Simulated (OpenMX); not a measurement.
# A series of single points on AlWB

System: AlWB (P1, 6 atoms in the cell).
Method: Kohn-Sham DFT of a periodic cell, PBE, OpenMX 2013 PBE set, no spin polarisation (OpenMX 3.8.5).

The 7 runs differ only in the geometry, by an even scaling of the cell at fixed fractional positions. The structure derives from an entry of the Crystallography Open Database.

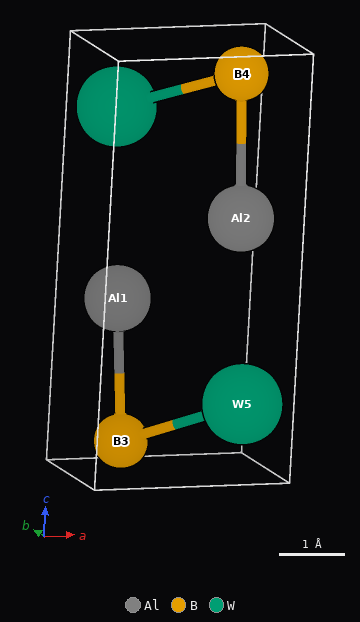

Figure 1. The structure of run 4 (ball-and-stick view of the cell of the calculation, set on other vectors, seen slightly off an axis; atoms are numbered from 1 in the order of the input). An atom can appear more than once, as a periodic image.

### Input of run 4
```
System.CurrrentDirectory             ./
System.Name                          AlBW
DATA.PATH                            ./DFT_DATA13
level.of.stdout                      1
level.of.fileout                     0
Species.Number                       3
<Definition.of.Atomic.Species
  Al  Al7.0-s2p1d1           Al_PBE13
  B   B7.0-s2p2              B_PBE13
  W   W7.0-s3p2d2            W_PBE13
Definition.of.Atomic.Species>

Atoms.Number                         6
Atoms.SpeciesAndCoordinates.Unit     FRAC
<Atoms.SpeciesAndCoordinates
    1  Al    0.6973065500    0.3032630300    0.2414325100   1.500  1.500
    2  Al    0.3002233200    0.7004552600    0.7508049500   1.500  1.500
    3  B     0.5429557400    0.4696366300    0.2569519600   1.500  1.500
    4  B     0.4623673500    0.5364070100    0.7540897600   1.500  1.500
    5  W     0.0764117300    0.8956959400    0.7614435700   6.000  6.000
    6  W     0.9207353100    0.0945421300    0.2352772500   6.000  6.000
Atoms.SpeciesAndCoordinates>

Atoms.UnitVectors.Unit               Ang
<Atoms.UnitVectors
     1.6008000000   -6.9529500000    0.0000000000
     1.6008000000    6.9529500000    0.0000000000
     0.0000000000    0.0000000000    3.1020000000
Atoms.UnitVectors>

scf.XcType                           GGA-PBE
scf.SpinPolarization                 off
scf.ElectronicTemperature            580.226
scf.energycutoff                     400.0
scf.maxIter                          100
scf.EigenvalueSolver                 band
scf.Kgrid                            9 9 9
scf.Mixing.Type                      rmm-diisk
scf.Init.Mixing.Weight               0.05
scf.Min.Mixing.Weight                0.001
scf.Max.Mixing.Weight                0.3
scf.Mixing.History                   25
scf.Mixing.StartPulay                8
scf.criterion                        1.0e-8
MD.Type                              nomd
```

Command:
```bash
openmx AlBW.dat -nt 1 > AlBW.std
```

Lattice vectors (Å) and fractional positions of run 4:
```
   1.600800   -6.952950    0.000000
   1.600800    6.952950    0.000000
   0.000000    0.000000    3.102000
Al  0.697307  0.303263  0.241433
Al  0.300223  0.700455  0.750805
B   0.542956  0.469637  0.256952
B   0.462367  0.536407  0.754090
W   0.076412  0.895696  0.761444
W   0.920735  0.094542  0.235277
```

Run 5 has the same physical settings and fractional positions; its lattice vectors (Å) are:
```
   1.611402   -6.998997    0.000000
   1.611402    6.998997    0.000000
   0.000000    0.000000    3.122544
```

### Results, with one run withheld

```csv
run,volume per atom (Å³),"free energy per atom, from the lowest run given (meV)"
1,10.818,101.73
2,11.048,64.31
3,11.279,36.23
4,11.509,16.64
5,11.739,?
6,11.969,0.00
7,12.199,1.69
```

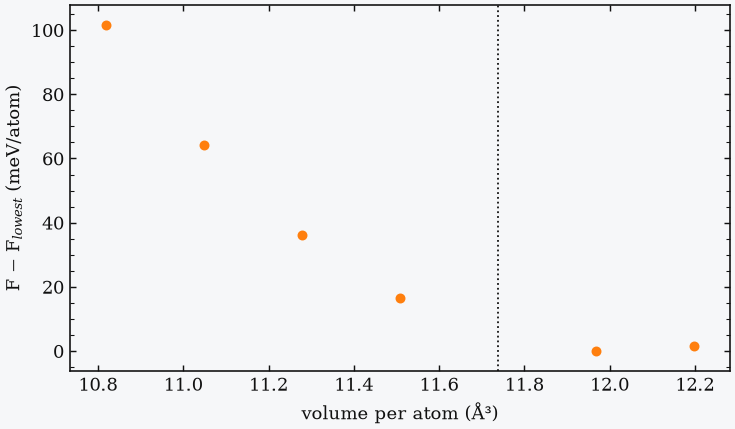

Figure 2. Free energy per atom of the runs given; the dotted line marks run 5.

Estimate the energy of run 5 from the others.

A cubic polynomial in V^(−2/3) (the Birch–Murnaghan form), fitted to the 6 runs given, misses them by at most 0.05 meV per atom. With x = V^(−2/3) − 0.19681 Å⁻², it reads F = 20.638 + 6629.3 x + 5.2631e+05 x² − 3.7141e+05 x³ (meV per atom). At run 5 it gives 4.80 meV per atom, and the run itself gives 4.78. The fit has its minimum at 12.022 Å³ per atom, where V d²F/dV² gives 229 GPa. Cell shape and fractional positions are held, so this is the stiffness under even scaling; the relaxed bulk modulus wasn't computed.

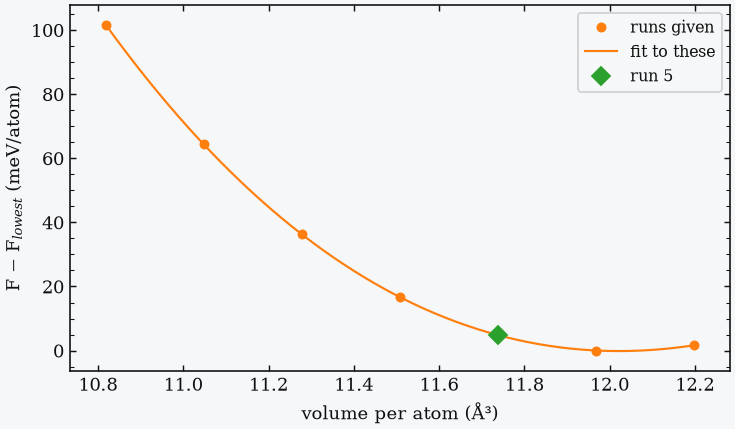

Figure 3. The fit and the withheld run.

### Some lines of the output (run 5)
```
[...]
  Cell_Volume =    475.307481366120 (Bohr^3)
        Total energy (Hartree) at MD = 1
   kloop=0
   kloop=1
   kloop=364
```

Notes: Spin–orbit coupling is left out, which matters for W. With a small basis of atomic orbitals these values can differ much from converged plane-wave results.

Run times: 7 timed runs behind this (PBE single point; inputs of 6 atoms) needed 3.8 to 4.3 min of wall time each (median 4 min), on one thread of Arm Neoverse V1. The hosts were shared with other jobs.
